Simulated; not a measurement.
**Cs2S (Pnma): Ni_Cs, q = 0**

How does the lattice of Cs2S (Pnma) respond to Ni_Cs at charge 0, and which states lie at the filling edge? The model is a cell of 48 host atoms with 1 Cs taken out and 1 Ni put in.

Method: plane-wave PAW DFT, LDA+U (3 eV); relaxation and single points of a defect supercell.

**1. The structure**

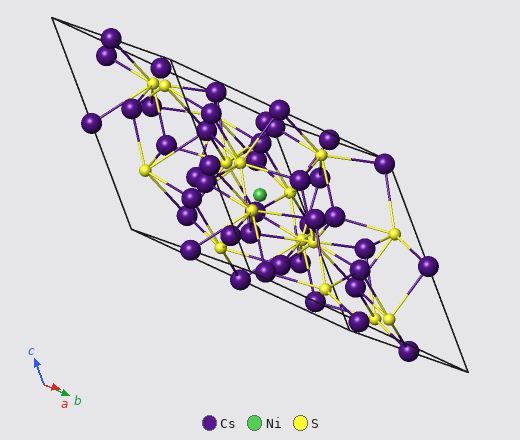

The starting structure, seen slightly off an axis (caesium purple, nickel green, sulfur yellow). Bonds to atoms that aren't drawn are left out. Some periodic images of atoms are drawn too.

The cell holds 48 atoms: 31 Cs, 1 Ni and 16 S. Cell: a = 14.036 Å, b = 14.036 Å, c = 14.036 Å, α = 108.1°, β = 136.6°, γ = 87.9°. It derives from Cs2S (space group Pnma). Nearest the centre at fractional (0.463, 0.602, 0.390): Ni6 at 0.00 Å, S38 at 3.39 Å, S35 at 3.48 Å, S33 at 3.48 Å, S44 at 3.86 Å, S42 at 3.86 Å, Cs26 at 3.87 Å, Cs28 at 3.87 Å.

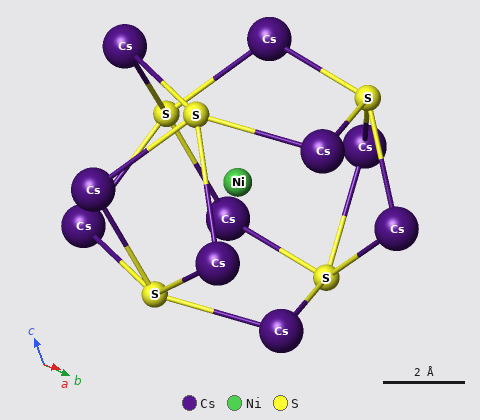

The atoms within 5 Å of the centre.

The host's dielectric constants go in as inputs: (4.33, 4.30, 4.49) for the electrons alone, (10.42, 9.76, 9.45) with the ions, computed on the host (DFPT, PBEsol, on the LDA cell), and a cell off the functional's own equilibrium shifts the ionic part.

The cell's shortest repeat is 10.4 Å.

The run is spin-polarised, with the moment locked to 1 μB.

**2. Geometry, LDA+U (3 eV)**

Random displacements of about 0.05 Å break the site symmetry at the start, so that the relaxation can reach a distorted minimum if there is one. Forces are taken at the zone centre alone. The electron count is odd, so at least one spin is unpaired; this run locks the moment at 1 μB.

File q0_M1.relax_smeared/input.yaml:

```yaml
crystal:
  lattice:
    - [-8.24282096, 5.18628887, 10.10803259]
    - [8.24282096, -5.18628887, 10.10803259]
    - [8.24282096, 5.18628887, -10.10803259]
  atoms:
    - { symbol: Cs, position: [0.03741268, 0.39768655, 0.11027387] }
    - { symbol: Cs, position: [0.03741268, 0.89768655, 0.61027387] }
    - { symbol: Cs, position: [0.53741268, 0.39768655, 0.61027387] }
    - { symbol: Cs, position: [0.53741268, 0.89768655, 0.11027387] }
    - { symbol: Cs, position: [0.46258732, 0.10231345, 0.88972613] }
    - { symbol: Ni, position: [0.46258732, 0.60231345, 0.38972613], spin: 1.0 }
    - { symbol: Cs, position: [0.96258732, 0.10231345, 0.38972613] }
    - { symbol: Cs, position: [0.96258732, 0.60231345, 0.88972613] }
    - { symbol: Cs, position: [0.46258732, 0.07286119, 0.36027387] }
    - { symbol: Cs, position: [0.46258732, 0.57286119, 0.86027387] }
    - { symbol: Cs, position: [0.96258732, 0.07286119, 0.86027387] }
    - { symbol: Cs, position: [0.96258732, 0.57286119, 0.36027387] }
    - { symbol: Cs, position: [0.03741268, 0.42713881, 0.63972613] }
    - { symbol: Cs, position: [0.03741268, 0.92713881, 0.13972613] }
    - { symbol: Cs, position: [0.53741268, 0.42713881, 0.13972613] }
    - { symbol: Cs, position: [0.53741268, 0.92713881, 0.63972613] }
    - { symbol: Cs, position: [0.33883945, 0.14064718, 0.55180772] }
    - { symbol: Cs, position: [0.33883945, 0.64064718, 0.05180772] }
    - { symbol: Cs, position: [0.83883945, 0.14064718, 0.05180772] }
    - { symbol: Cs, position: [0.83883945, 0.64064718, 0.55180772] }
    - { symbol: Cs, position: [0.16116055, 0.35935282, 0.44819228] }
    - { symbol: Cs, position: [0.16116055, 0.85935282, 0.94819228] }
    - { symbol: Cs, position: [0.66116055, 0.35935282, 0.94819228] }
    - { symbol: Cs, position: [0.66116055, 0.85935282, 0.44819228] }
    - { symbol: Cs, position: [0.16116055, 0.21296827, 0.80180772] }
    - { symbol: Cs, position: [0.16116055, 0.71296827, 0.30180772] }
    - { symbol: Cs, position: [0.66116055, 0.21296827, 0.30180772] }
    - { symbol: Cs, position: [0.66116055, 0.71296827, 0.80180772] }
    - { symbol: Cs, position: [0.33883945, 0.28703173, 0.19819228] }
    - { symbol: Cs, position: [0.33883945, 0.78703173, 0.69819228] }
    - { symbol: Cs, position: [0.83883945, 0.28703173, 0.69819228] }
    - { symbol: Cs, position: [0.83883945, 0.78703173, 0.19819228] }
    - { symbol: S, position: [0.18119602, 0.43514067, 0.00394465] }
    - { symbol: S, position: [0.18119602, 0.93514067, 0.50394465] }
    - { symbol: S, position: [0.68119602, 0.43514067, 0.50394465] }
    - { symbol: S, position: [0.68119602, 0.93514067, 0.00394465] }
    - { symbol: S, position: [0.31880398, 0.06485933, 0.99605535] }
    - { symbol: S, position: [0.31880398, 0.56485933, 0.49605535] }
    - { symbol: S, position: [0.81880398, 0.06485933, 0.49605535] }
    - { symbol: S, position: [0.81880398, 0.56485933, 0.99605535] }
    - { symbol: S, position: [0.31880398, 0.32274862, 0.75394465] }
    - { symbol: S, position: [0.31880398, 0.82274862, 0.25394465] }
    - { symbol: S, position: [0.81880398, 0.32274862, 0.25394465] }
    - { symbol: S, position: [0.81880398, 0.82274862, 0.75394465] }
    - { symbol: S, position: [0.18119602, 0.17725138, 0.24605535] }
    - { symbol: S, position: [0.18119602, 0.67725138, 0.74605535] }
    - { symbol: S, position: [0.68119602, 0.17725138, 0.74605535] }
    - { symbol: S, position: [0.68119602, 0.67725138, 0.24605535] }
  host:
    repeats: [1, 1, 1]
    atoms:
      - { symbol: Cs, position: [0.03741268, 0.39768655, 0.11027387] }
      - { symbol: Cs, position: [0.03741268, 0.89768655, 0.61027387] }
      # ... 46 more atoms of the perfect host
basis:
  ecutwfc: 700
  xc_grid: 2
hamiltonian:
  xc: lda
  hubbard: { sites: [{ species: Ni, l: d, u_eff: 3.0 }] }
kpoints:
  mp_grid: { grid: [1, 1, 1] }
magnetization:
  spin_polarized: true
  initial_magnetization: 1
  spin_locking: { lock_magnetization: hard }
scf:
  occupations: { method: fermi_dirac, width: 0.01 }
  max_iter: 100
output:
  forces: true
  charged_corrections:
    epsilon: [4.33, 4.3, 4.49]
    static_epsilon: [10.42, 9.76, 9.45]
    defect_position: [0.462587, 0.602313, 0.389726]
relax:
  f_tol: 0.01
  max_steps: 80
  random_displacement: { amplitude: 0.05, seed: 7 }
checkpoint:
  write: "../q0_M1.relax_smeared.run"
  compress: false
  write_wavefunctions: true
  write_every: 100000
```

Launch:

```
dft run input.yaml --threads 4 --pin off --max-ram 7536MiB --backend cpu --events-out ev --progress --plain --runs-dir out
```

Numbers of over 12 decimals in the logs are rounded to 6 here.

What it wrote:

```text
[... repeated set-up lines and file paths are left out, and long positions are rounded to six places ...]
Cs: projections on atomic orbitals take those of the free atom [Kr 4d10] 5s2 5p6 6s1, of charge +0.00 (hamiltonian.pseudopotentials.projection_atoms); the dataset's partial waves leave at most 8.5e-6 of an orbital's norm unspanned inside its sphere
Ni: projections on atomic orbitals take those of the free atom [Ne] 3s2 3p6 3d8 4s2, of charge +0.00 (hamiltonian.pseudopotentials.projection_atoms); the dataset's partial waves leave at most 1.6e-6 of an orbital's norm unspanned inside its sphere
S: projections on atomic orbitals take those of the free atom [Ne] 3s2 3p4, of charge +0.00 (hamiltonian.pseudopotentials.projection_atoms); the dataset's partial waves leave at most 1.6e-7 of an orbital's norm unspanned inside its sphere
Engine: dft, x86_64-unknown-linux-gnu
Pseudopotentials: kind: paw
Pseudopotential: Cs, paw, valence charge 9, recommended cutoff 420 eV (normal), Cs.paw
Pseudopotential: Ni, paw, valence charge 18, recommended cutoff 420 eV (normal), Ni.paw
Pseudopotential: S, paw, valence charge 6, recommended cutoff 420 eV (normal), S.paw
Functional definition: SPW92
  exchange = slater_x
  correlation = pw_c
Crystal: 48 atoms, lattice volume = 1728.459 Å³
Basis set: ecut = 700 eV, 72715 PW (Γ), exchange–correlation on 250×250×250 points (8 copies of the dense FFT grid, shifted against one another)
Bands: 245, of which v1, the nominal top of the filled ones, is band 197 counted from 1 (196 counted from 0)
Symmetry: 1 space group operations
k-points: 1
Non-local potential: Cs, projectors of the file, l = 0: 3, l = 1: 2, l = 2: 2, l = 3: 2
Non-local potential: Ni, projectors of the file, l = 0: 3, l = 1: 2, l = 2: 3, l = 3: 1
Non-local potential: S, projectors of the file, l = 0: 2, l = 1: 2, l = 2: 2
PAW form: soft (Blöchl's): semilocal exchange-correlation on the pseudo side does not see the compensation charge
PAW frozen core: Cs, regenerated for the run's functional, and the local potential with it (the file was generated under x = pbe(κ = 0.804, μ = 0.219515), c = pbe(β = 0.066725))
PAW frozen core: Ni, regenerated for the run's functional, and the local potential with it (the file was generated under x = pbe(κ = 0.804, μ = 0.219515), c = pbe(β = 0.066725))
PAW frozen core: S, regenerated for the run's functional, and the local potential with it (the file was generated under x = pbe(κ = 0.804, μ = 0.219515), c = pbe(β = 0.066725))
PAW one-centre angular grid: Cs, 194 points (default); XC on 64 Gauss nodes
PAW one-centre angular grid: Ni, 590 points (default); XC on 64 Gauss nodes
PAW one-centre angular grid: S, 110 points (default); XC on 64 Gauss nodes
Initial density: superposition of atomic densities (chi_scale 0.1, normalization cell, long waves kept (reshape's long-wave potential 0.29 eV rms))
Starting moments: Σ|m| = 1 μB on 1 of 48 sites
Initial wavefunctions: pseudopotential atomic-orbital guess
Functional: x = slater, c = lda
SCF iter   1: F=—  HF=-190401.170678 eV  |F-HF|=—  |Δ(HF+E_count)|=         —  Δρ=1.08e-1 (↑1.08e-1 ↓8.54e-2)  dr2=1.00e3  dr2_m=1.98e0  M=1.000 μB ∫|m|=1.023 μB  β_m=0.30  ethr=3.10e-3  ⟨swp⟩=12.0  Hψ=2712  notcnv=0
preconditioner: auto → Kerker (q_TF=auto, 2.131 Å⁻¹)  [metal: Δε(μ)=0.009 eV  Ē_g=9.530 eV  σ=0.010 eV  W_gap=0.21  n_scr=284 (ndim 8)  ℏωp=16.1 eV  f_vac=0.000  D(μ)=57.70/eV (n_scr^D=428)]
spin=Collinear: Kerker preconditioning applied to the charge; magnetization (m = ρ↑ − ρ↓) channel mixes plain (no charge-response kernel on spin).
SCF iter   2: F=—  HF=-190451.324366 eV  |F-HF|=—  |Δ(HF+E_count)|=    5.02e1  Δρ=7.53e-2 (↑5.95e-2 ↓7.53e-2)  dr2=1.97e2  dr2_m=1.06e0  M=1.000 μB ∫|m|=1.016 μB  β_m=0.25  ethr=3.10e-3  ⟨swp⟩=5.0  Hψ=2069  notcnv=0  defer=66
SCF iter   3: F=—  HF=-190403.183764 eV  |F-HF|=—  |Δ(HF+E_count)|=    4.81e1  Δρ=5.05e-2 (↑3.71e-2 ↓5.05e-2)  dr2=9.19e1  dr2_m=7.64e-1  M=1.000 μB ∫|m|=1.018 μB  β_m=0.58  ethr=3.10e-3  ⟨swp⟩=4.0  Hψ=1534  notcnv=0  defer=73
SCF iter   4: F=—  HF=-190384.317746 eV  |F-HF|=—  |Δ(HF+E_count)|=    1.89e1  Δρ=1.15e-2 (↑1.02e-2 ↓1.15e-2)  dr2=1.01e1  dr2_m=9.86e-2  M=1.000 μB ∫|m|=1.083 μB  β_m=0.77  ethr=3.10e-3  ⟨swp⟩=5.0  Hψ=1394  notcnv=0  defer=78
SCF iter   5: F=—  HF=-190384.459201 eV  |F-HF|=—  |Δ(HF+E_count)|=   1.41e-1  Δρ=1.78e-2 (↑2.20e-3 ↓1.78e-2)  dr2=7.51e0  dr2_m=1.22e0  M=1.000 μB ∫|m|=1.262 μB  β_m=0.88  ethr=2.57e-3  ⟨swp⟩=4.0  Hψ=668  notcnv=0  defer=78
SCF iter   6: F=—  HF=-190385.304532 eV  |F-HF|=—  |Δ(HF+E_count)|=   8.45e-1  Δρ=2.93e-2 (↑6.42e-3 ↓2.93e-2)  dr2=2.24e1  dr2_m=2.17e0  M=1.000 μB ∫|m|=2.412 μB  β_m=0.60  ethr=1.91e-3  ⟨swp⟩=3.5  Hψ=749  notcnv=0  defer=79  recentre
SCF iter   7: F=—  HF=-190384.703689 eV  |F-HF|=—  |Δ(HF+E_count)|=   6.01e-1  Δρ=2.30e-2 (↑3.96e-3 ↓2.30e-2)  dr2=1.41e1  dr2_m=1.48e0  M=1.000 μB ∫|m|=2.552 μB  β_m=0.20  ethr=1.91e-3  ⟨swp⟩=3.5  Hψ=710  notcnv=0  defer=79
SCF iter   8: F=—  HF=-190384.017485 eV  |F-HF|=—  |Δ(HF+E_count)|=   6.86e-1  Δρ=1.31e-2 (↑3.31e-3 ↓1.31e-2)  dr2=2.33e0  dr2_m=9.75e-1  M=1.000 μB ∫|m|=1.222 μB  β_m=0.55  ethr=1.91e-3  ⟨swp⟩=3.5  Hψ=826  notcnv=0  defer=80
SCF iter   9: F=—  HF=-190383.678543 eV  |F-HF|=—  |Δ(HF+E_count)|=   3.39e-1  Δρ=1.21e-2 (↑5.74e-3 ↓1.21e-2)  dr2=1.14e0  dr2_m=1.19e0  M=1.000 μB ∫|m|=1.208 μB  β_m=0.42  ethr=5.93e-4  ⟨swp⟩=3.5  Hψ=688  notcnv=0  defer=84
SCF iter  10: F=—  HF=-190384.052740 eV  |F-HF|=—  |Δ(HF+E_count)|=   3.74e-1  Δρ=2.21e-2 (↑1.78e-3 ↓2.21e-2)  dr2=1.09e1  dr2_m=1.69e0  M=1.000 μB ∫|m|=2.415 μB  β_m=0.53  ethr=2.90e-4  ⟨swp⟩=5.5  Hψ=970  notcnv=0  defer=84  recentre
SCF iter  11: F=—  HF=-190383.723001 eV  |F-HF|=—  |Δ(HF+E_count)|=   3.30e-1  Δρ=8.78e-3 (↑9.53e-4 ↓8.78e-3)  dr2=7.50e-1  dr2_m=3.36e-1  M=1.000 μB ∫|m|=1.087 μB  β_m=0.47  ethr=2.90e-4  ⟨swp⟩=4.5  Hψ=680  notcnv=0  defer=78
SCF iter  12: F=—  HF=-190384.058034 eV  |F-HF|=—  |Δ(HF+E_count)|=   3.35e-1  Δρ=3.06e-3 (↑1.34e-3 ↓3.06e-3)  dr2=2.59e-1  dr2_m=6.21e-2  M=1.000 μB ∫|m|=1.095 μB  β_m=0.67  ethr=1.91e-4  ⟨swp⟩=4.5  Hψ=1011  notcnv=0  defer=78
SCF iter  13: F=—  HF=-190383.985576 eV  |F-HF|=—  |Δ(HF+E_count)|=         —  Δρ=4.96e-3 (↑1.10e-3 ↓4.96e-3)  dr2=2.04e-1  dr2_m=1.31e-1  M=1.000 μB ∫|m|=1.081 μB  β_m=1.00  ethr=6.58e-5  ⟨swp⟩=5.0  Hψ=910  notcnv=0  defer=84
Mixer restart at iter 13: flushing history
SCF iter  14: F=—  HF=-190384.093554 eV  |F-HF|=—  |Δ(HF+E_count)|=   1.08e-1  Δρ=3.02e-3 (↑3.02e-3 ↓1.77e-3)  dr2=2.18e-1  dr2_m=8.35e-3  M=1.000 μB ∫|m|=1.097 μB  β_m=0.67  ethr=1.27e-5  ⟨swp⟩=8.0  Hψ=1447  notcnv=0  defer=84
[...]
SCF iter   5: F=—  HF=-190387.220437 eV  |F-HF|=—  |Δ(HF+E_count)|=   2.22e-5  Δρ=1.39e-5 (↑8.18e-6 ↓1.39e-5)  dr2=5.01e-6  dr2_m=4.68e-7  M=1.000 μB ∫|m|=1.136 μB  β_m=0.73  ethr=1.57e-8  ⟨swp⟩=3.0  Hψ=903  notcnv=0  defer=88
SCF iter   6: F=—  HF=-190387.220438 eV  |F-HF|=—  |Δ(HF+E_count)|=   1.34e-6  Δρ=9.90e-6 (↑1.81e-6 ↓9.90e-6)  dr2=5.83e-7  dr2_m=4.00e-7  M=1.000 μB ∫|m|=1.136 μB  β_m=0.86  ethr=1.28e-9  ⟨swp⟩=2.0  Hψ=795  notcnv=0  defer=88
SCF iter   7: F=—  HF=-190387.220440 eV  |F-HF|=—  |Δ(HF+E_count)|=   1.96e-6  Δρ=8.55e-6 (↑1.42e-6 ↓8.55e-6)  dr2=3.57e-7  dr2_m=3.01e-7  M=1.000 μB ∫|m|=1.136 μB  β_m=0.93  ethr=1.48e-10  ⟨swp⟩=2.5  Hψ=796  notcnv=0  defer=88
SCF iter   8: F=—  HF=-190387.220443 eV  |F-HF|=—  |Δ(HF+E_count)|=   2.17e-6  Δρ=7.05e-6 (↑1.01e-6 ↓7.05e-6)  dr2=2.54e-7  dr2_m=2.07e-7  M=1.000 μB ∫|m|=1.136 μB  β_m=0.97  ethr=9.09e-11  ⟨swp⟩=3.0  Hψ=1044  notcnv=0  defer=88
SCF iter   9: F=—  HF=-190387.220446 eV  |F-HF|=—  |Δ(HF+E_count)|=   2.96e-6  Δρ=5.35e-6 (↑2.28e-6 ↓5.35e-6)  dr2=4.40e-7  dr2_m=9.19e-8  M=1.000 μB ∫|m|=1.136 μB  β_m=0.98  ethr=6.46e-11  ⟨swp⟩=4.0  Hψ=1190  notcnv=0  defer=88
SCF iter  10: F=—  HF=-190387.220446 eV  |F-HF|=—  |Δ(HF+E_count)|=   8.68e-7  Δρ=3.91e-6 (↑7.71e-7 ↓3.91e-6)  dr2=1.16e-7  dr2_m=6.11e-8  M=1.000 μB ∫|m|=1.136 μB  β_m=0.99  ethr=6.46e-11  ⟨swp⟩=3.0  Hψ=1188  notcnv=0  defer=88
SCF iter  11: F=—  HF=-190387.220447 eV  |F-HF|=—  |Δ(HF+E_count)|=   4.55e-7  Δρ=3.49e-6 (↑1.02e-6 ↓3.49e-6)  dr2=1.03e-7  dr2_m=4.44e-8  M=1.000 μB ∫|m|=1.136 μB  β_m=1.00  ethr=2.54e-11  ⟨swp⟩=5.0  Hψ=1781  notcnv=0
iter 12 did not close the SCF: its close was put off for a magnetic moment that had not settled (scf_convergence_deferred on its scf_iter line)
SCF iter  12: F=-190387.220448 eV  HF=-190387.220448 eV  |F-HF|=1.45e-8  |Δ(HF+E_count)|=   8.26e-7  Δρ=2.10e-6 (↑7.01e-7 ↓2.10e-6)  dr2=7.53e-8  dr2_m=1.62e-8  M=1.000 μB ∫|m|=1.136 μB  β_m=1.00  ethr=2.54e-11  ⟨swp⟩=5.5  Hψ=1924  notcnv=0
iter 13 did not close the SCF: its close was put off for a magnetic moment that had not settled (scf_convergence_deferred on its scf_iter line)
SCF iter  13: F=-190387.220448 eV  HF=-190387.220448 eV  |F-HF|=5.97e-8  |Δ(HF+E_count)|=   2.23e-7  Δρ=1.89e-6 (↑9.56e-7 ↓1.89e-6)  dr2=8.28e-8  dr2_m=9.66e-9  M=1.000 μB ∫|m|=1.136 μB  β_m=1.00  ethr=1.92e-11  ⟨swp⟩=2.5  Hψ=2130  notcnv=0
iter 14 did not close the SCF: its close was put off for a magnetic moment that had not settled (scf_convergence_deferred on its scf_iter line)
SCF iter  14: F=-190387.220448 eV  HF=-190387.220448 eV  |F-HF|=1.46e-8  |Δ(HF+E_count)|=   8.94e-8  Δρ=1.46e-6 (↑5.02e-7 ↓1.46e-6)  dr2=3.04e-8  dr2_m=7.45e-9  M=1.000 μB ∫|m|=1.136 μB  β_m=1.00  ethr=1.92e-11  ⟨swp⟩=2.5  Hψ=2033  notcnv=0
SCF iter  15: F=-190387.220448 eV  HF=-190387.220448 eV  |F-HF|=1.62e-8  |Δ(HF+E_count)|=   2.95e-8  Δρ=1.12e-6 (↑5.11e-7 ↓1.12e-6)  dr2=2.11e-8  dr2_m=4.05e-9  M=1.000 μB ∫|m|=1.136 μB  ethr=7.74e-12  ⟨swp⟩=3.0  Hψ=1688  notcnv=0
SCF 13 converged in 15 iterations: F = -190387.220448 eV  dr2 = 2.11e-8
relax step  13: F+E_penalty+E_count = -190387.22044803 eV  Δ(F+E_penalty+E_count) = -1.151e-3 eV  max|allowed force component| = 9.304e-3 eV/Å  Δτ_max = 0.0269 Å  (15 SCF iters, accepted)
NSCF: frozen V_eff on 1 k-points
the band table was solved once a step of the walk had ended and its energy, with any forces and stress, was formed, with the checks that follow a solve (1716 applications of the Hamiltonian). They found nothing against the state; [...]
SCF converged after 15 iterations
Stability checked in part: among states of this total moment the steps that led to this state did not find it unstable. No probe was made; neither looks for a lower state of another moment (fixed_total_moment; see scf.lower_state_search)
Magnetization: 1.0000 μB (197.0000 up, 196.0000 down)
Absolute magnetization: 1.1319 μB (∫|ρ↑−ρ↓|, with the PAW one-centre terms)
Spin contamination: 0.0047 ħ² per cell (⟨S²⟩ above its minimum at these occupations)
Per-site moments (μB) at R_I (Å): [(-0.000115321, 1.402582), (4.716966948557629e-5, 1.390177), (0.000147047, 1.300699), [... 45 left out ...]
Free energy (F): -190387.220448 eV
Harris-Foulkes:  -190387.220448 eV  (|F-HF|=1.62e-8)
Internal energy: -190387.220448 eV  (E = F + TS)
E sigma→0 (E₀):  -190387.220448 eV
Fermi energy:    6.523356 (↑ 6.725172, ↓ 6.523356) eV
--- Per-component energies (eV) ---
  E_band       = -1586.781163
  E_kinetic    = 6466.427936
  E_local      = -14855.973397  (includes V_loc(G=0)·N_el)
  E_nonlocal   = 2129.271837
  E_hartree    = 5758.842304
  E_xc         = -7020.170875
  E_vxc        = -5489.106529  (∫ρ·V_xc dr)
  E_hubbard    = 0.684926  (on-site DFT+U / exact-exchange correction)
  E_vhub       = -11.915992  (the Hubbard potential's part of the band-sum identity)
  E_paw        = -162661.004731  (= ΣΔE_a)
  E_vpaw       = -1343.181189  (= ΣTr[D̂ρ^β])
  E_aug_tail   = 0.000135  (compensation charges beyond the density's cutoff)
  E_ewald      = -20216.571108
  E_core_change = 11.272525  (= ΣΔE_core)
  E_smearing   = -0.000000  (= −TS)
  E_closure    = 0.000000  (closes the sum)
  Σ components = -190387.220448   (vs F -190387.220448, Δ=0.00e0)
--- Forces (eV/Å), atoms counted from 1 ---
  atom   1  Cs     0.00311828    -0.00181329    -0.00466736
  atom   2  Cs    -0.00013266     0.00028941    -0.00036257
  [... 3 atoms left out ...]
  atom   6  Ni    -0.00397837     0.00837314    -0.00154366
  [... 11 atoms left out ...]
  atom  18  Cs    -0.00234918    -0.00317337     0.00930305
  [... 1 atom left out ...]
  atom  20  Cs    -0.00400973     0.00166013     0.00741925
  [... 5 atoms left out ...]
  atom  26  Cs     0.00717849    -0.00379740    -0.00038092
  [... 1 atom left out ...]
  atom  28  Cs     0.00270238     0.00246843     0.00198966
  [... 4 atoms left out ...]
  atom  33  S      0.00435959    -0.00267612    -0.00107031
  [... 1 atom left out ...]
  atom  35  S      0.00280242     0.00002171    -0.00213218
  [... 2 atoms left out ...]
  atom  38  S      0.00124150    -0.00212524    -0.00109224
  [... 3 atoms left out ...]
  atom  42  S      0.00114703     0.00252162    -0.00338481
  [... 1 atom left out ...]
  atom  44  S      0.00152324    -0.00226667    -0.00340068
  [... 4 atoms left out ...]
  max |Σ_I F_I| component: 2.97e-5 eV/Å
--- Band table (eV) ---
  k-point 0 ↑: bands = ["-95.4631", "-56.9413", "-56.7041", "-55.2486", [... 237 left out ...] "10.0225", "10.0492", "10.0854", "10.1826"]
  k-point 0 ↓: bands = ["-94.4880", "-55.7483", "-55.5338", "-54.7951", [... 237 left out ...] "10.0236", "10.0530", "10.0874", "10.1850"]
Occupation matrices written to <dir>
--- The result so far, ahead of a search for a lower minimum behind the relaxation; the run's own can be another ---
--- Relaxed structure (13 steps of the walk, 13 accepted, 0 SCFs on fresh bases) ---
  F+E_penalty+E_count = -190387.22044803 eV   max|allowed force component| = 9.304e-3 eV/Å
  atoms:
    - { symbol: Cs, position: [0.040745, 0.403432, 0.101900] }
    - { symbol: Cs, position: [0.034946, 0.899226, 0.608886] }
    [... 3 atoms left out ...]
    - { symbol: Ni, position: [0.494726, 0.521843, 0.474650] }
    [... 11 atoms left out ...]
    - { symbol: Cs, position: [0.337116, 0.645934, 0.069579] }
    [... 1 atom left out ...]
    - { symbol: Cs, position: [0.823898, 0.645560, 0.552050] }
    [... 5 atoms left out ...]
    - { symbol: Cs, position: [0.180088, 0.712127, 0.304085] }
    [... 1 atom left out ...]
    - { symbol: Cs, position: [0.678987, 0.716528, 0.805181] }
    [... 4 atoms left out ...]
    - { symbol: S, position: [0.150682, 0.423479, -0.043156] }
    [... 1 atom left out ...]
    - { symbol: S, position: [0.647772, 0.452341, 0.503331] }
    [... 2 atoms left out ...]
    - { symbol: S, position: [0.350838, 0.555971, 0.482237] }
    [... 3 atoms left out ...]
    - { symbol: S, position: [0.311348, 0.839781, 0.248817] }
    [... 1 atom left out ...]
    - { symbol: S, position: [0.840077, 0.840158, 0.771796] }
    [... 52 atoms left out ...]
```

Wall time 13 min (4 threads of Intel Xeon 6975P-C (Granite Rapids), shared host); peak memory 5.5 GiB.

(Continued in part 2 of 2.)

[Logs are printed without paths, hosts, clocks, repeated set-up lines and the standing remarks that a program may print on its own settings, such as how far it seeks lower states.]

[Hosts, paths, dates, database ids (printed as entryN), source tags and the programs' standing remarks are cut or masked in the printed files.]

[A defect's name tells the site on which it was built; relaxed atoms can leave that site.]

[For some hosts the program warned that the k-mesh of the response run may be too coarse for force constants and the static dielectric constant; such warnings are not shown here.]
